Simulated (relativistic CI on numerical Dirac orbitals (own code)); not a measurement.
## Bi⁴⁹⁺: relativistic CI calculation

System: Bi⁴⁹⁺.
Method: Dirac-Coulomb-Breit CI, KLI orbitals optimised for each configuration, model QED (radiative potential, 1s self-energy scaled to tabulated hydrogen-like ionisation energies), no configuration mixing (relativistic CI on numerical Dirac orbitals, in-house).

### Input
```
atom Bi  Z=83  charge=49  electrons=34
nucleus A=209  rms_radius_fm=5.5211
hamiltonian dirac-coulomb  breit=on  qed=on  c_scale=1
orbitals kli  potential=per-configuration
slater_scale 1
correlation none
mixing off
configurations
  [Ar] 3d10 4s2 4p4
  [Ar] 3d10 4s 4p5
  [Ar] 3d10 4s2 4p3 4d
  [Ar] 3d10 4p6
  [Ar] 3d10 4s2 4p2 4d2
  [Ar] 3d10 4s2 4p3 4f
  [Ar] 3d10 4s 4p4 4d
  [Ar] 3d10 4s 4p4 4f
  [Ar] 3d10 4s2 4p2 4f2
  [Ar] 3d10 4p4 4d2
  [Ar] 3d10 4p5 4d
  [Ar] 3d10 4s2 4p2 4d 4f
  [Ar] 3d10 4s 4p3 4d2
  [Ar] 3d10 4p4 4f2
  [Ar] 3d10 4p5 4f
  [Ar] 3d10 4s 4p3 4d 4f
end
```

The program writes its results to a structured record and prints no log; tables and figures of this report are taken from that record.

### The lowest 20 levels

| Configuration | Level | E (eV) | LS purity (%) | Landé g | Lifetime (s; – stable or not computed) |
| --- | --- | --- | --- | --- | --- |
| 4s² 4p⁴ | [(4p₃/₂)²] J = 2 | 0 | 69 | 1.337 | – |
| 4s² 4p⁴ | [(4p₃/₂)²] J = 0 | 11.26 | 64 | – | 9.1×10⁻² |
| 4s² 4p⁴ | ³P₁ | 173.0 | 100 | 1.495 | 1.8×10⁻⁸ |
| 4s² 4p⁴ | [4p₁/₂ (4p₃/₂)³] J = 2 | 178.7 | 69 | 1.149 | 3.5×10⁻⁸ |
| 4s² 4p³ 4d | [4p₃/₂ 4d₃/₂] J = 2 | 185.4 | 32 | 1.042 | 4.3×10⁻¹¹ |
| 4s² 4p³ 4d | [4p₃/₂ 4d₃/₂] J = 0 | 189.0 | 62 | – | 5.8×10⁻⁶ |
| 4s² 4p³ 4d | [4p₃/₂ 4d₃/₂] J = 3 | 190.1 | 28 | 1.101 | 5.3×10⁻¹⁰ |
| 4s² 4p³ 4d | [4p₃/₂ 4d₃/₂] J = 1 | 190.7 | 32 | 1.125 | 1.3×10⁻¹¹ |
| 4s² 4p³ 4d | [4p₃/₂ 4d₅/₂] J = 4 | 223.9 | 50 | 1.258 | 3.9×10⁻⁶ |
| 4s² 4p³ 4d | [4p₃/₂ 4d₅/₂] J = 2 | 230.5 | 35 | 1.245 | 2.8×10⁻¹² |
| 4s² 4p³ 4d | [4p₃/₂ 4d₅/₂] J = 3 | 242.3 | 40 | 1.196 | 1.1×10⁻¹² |
| 4s² 4p³ 4d | [4p₃/₂ 4d₅/₂] J = 1 | 247.3 | 38 | 1.032 | 1.7×10⁻¹² |
| 4s 4p⁵ | ³P°₂ | 304.7 | 100 | 1.494 | 7.7×10⁻¹³ |
| 4s 4p⁵ | [4s (4p₃/₂)³] J = 1 | 324.2 | 58 | 1.203 | 3.1×10⁻¹³ |
| 4s² 4p³ 4d | [4p₁/₂ (4p₃/₂)² 4d₃/₂] J = 1 | 352.3 | 44 | 1.013 | 9.5×10⁻¹² |
| 4s² 4p³ 4d | [4p₁/₂ (4p₃/₂)² 4d₃/₂] J = 2 | 352.6 | 44 | 1.033 | 5.9×10⁻¹¹ |
| 4s² 4p³ 4d | [4p₁/₂ (4p₃/₂)² 4d₃/₂] J = 0 | 354.3 | 54 | – | 1.8×10⁻¹¹ |
| 4s² 4p⁴ | [(4p₃/₂)⁴] J = 0 | 356.4 | 64 | – | 7.9×10⁻⁹ |
| 4s² 4p³ 4d | [4p₁/₂ (4p₃/₂)² 4d₃/₂] J = 3 | 357.3 | 32 | 1.083 | 2.1×10⁻¹¹ |
| 4s² 4p³ 4d | [4p₁/₂ (4p₃/₂)² 4d₃/₂] J = 4 | 362.4 | 51 | 1.051 | 9.8×10⁻⁸ |

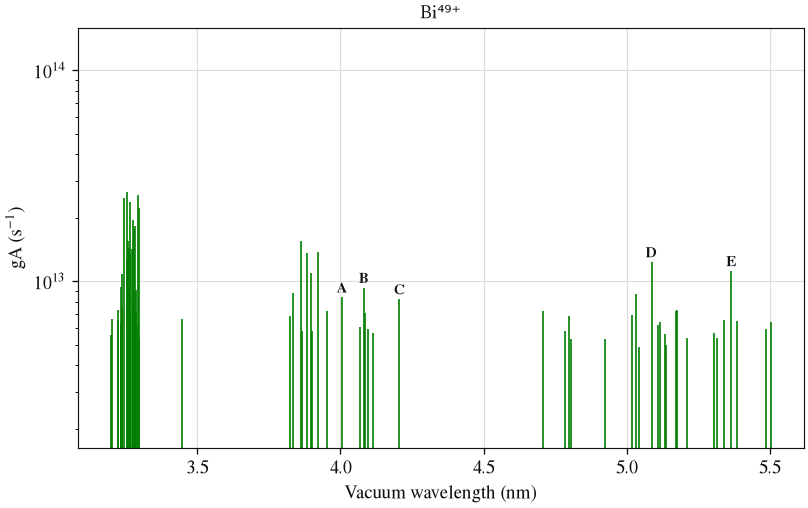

Fig. 1: The stronger electric dipole lines (weighted rates gA) for Bi L (Bi⁴⁹⁺). A: 4s 4p⁴ 4d [4s (4p₃/₂)² 4d₅/₂] J = 3 → 4s² 4p³ 4d [4p₃/₂ 4d₅/₂] J = 3, 4.006 nm, gA = 8.4×10¹² s⁻¹; B: 4s 4p⁴ 4d [4s 4p₁/₂ (4p₃/₂)³ 4d₃/₂] J = 4 → 4s² 4p³ 4d [4p₁/₂ (4p₃/₂)² 4d₃/₂] J = 4, 4.081 nm, gA = 9.3×10¹² s⁻¹; C: 4s 4p⁴ 4d [4s 4p₁/₂ (4p₃/₂)³ 4d₅/₂] J = 4 → 4s² 4p³ 4d [4p₁/₂ (4p₃/₂)² 4d₅/₂] J = 4, 4.205 nm, gA = 8.2×10¹² s⁻¹; D: 4s² 4p² 4d² [4p₁/₂ 4p₃/₂ 4d₃/₂ 4d₅/₂] J = 5 → 4s² 4p³ 4d [4p₁/₂ (4p₃/₂)² 4d₃/₂] J = 4, 5.087 nm, gA = 1.2×10¹³ s⁻¹; E: 4s² 4p² 4d² [4p₁/₂ 4p₃/₂ (4d₅/₂)²] J = 4 → 4s² 4p³ 4d [4p₁/₂ (4p₃/₂)² 4d₅/₂] J = 3, 5.366 nm, gA = 1.1×10¹³ s⁻¹. The strongest lettered line, D, lies in the soft X-ray region.

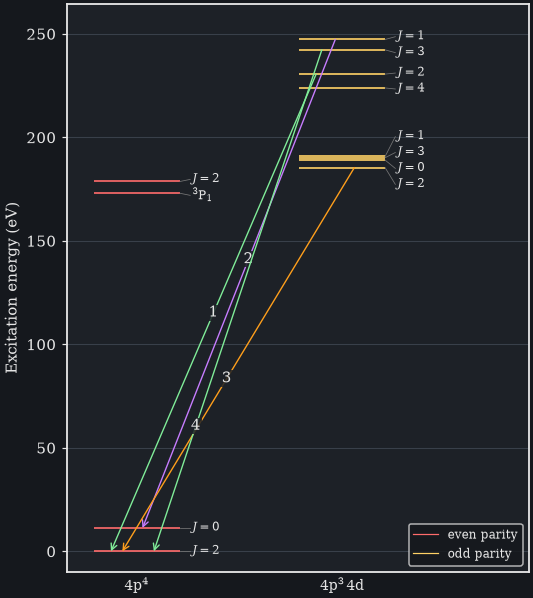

Fig. 2: Levels of Bi⁴⁹⁺ (bismuth, Z = 83) with 4 numbered transitions. Rates are at computed energies, in the length gauge.

```tsv
No.	Upper	Lower	Type	λ (vacuum)	A (s⁻¹)
1	4p³ 4d [4p₃/₂ 4d₅/₂] J = 2	4p⁴ [(4p₃/₂)²] J = 2	E1	5.378 nm	3.6×10¹¹
2	4p³ 4d [4p₃/₂ 4d₅/₂] J = 1	4p⁴ [(4p₃/₂)²] J = 0	E1	5.254 nm	5.4×10¹¹
3	4p³ 4d [4p₃/₂ 4d₃/₂] J = 2	4p⁴ [(4p₃/₂)²] J = 2	E1	6.688 nm	2.3×10¹⁰
4	4p³ 4d [4p₃/₂ 4d₅/₂] J = 3	4p⁴ [(4p₃/₂)²] J = 2	E1	5.118 nm	9.1×10¹¹
```

Line 4 has the largest rate; it falls in the soft X-ray region.

### Key numbers

- outcome: converged
- lowest level: 4s² 4p⁴ [(4p₃/₂)²] J = 2
- first excited level: 4s² 4p⁴ [(4p₃/₂)²] J = 0, 90,847 cm⁻¹
- levels computed: 2078
- SCF iterations: 114
- hardware: 1 CPU thread, shared host
- wall time: 1.3 s

### Remarks

Caveats: only a limited list of configurations is included, so lower levels can be missing; only lines among the lowest 200 of 2078 levels are drawn, so those from 4s² 4p² 4d 4f are incomplete.
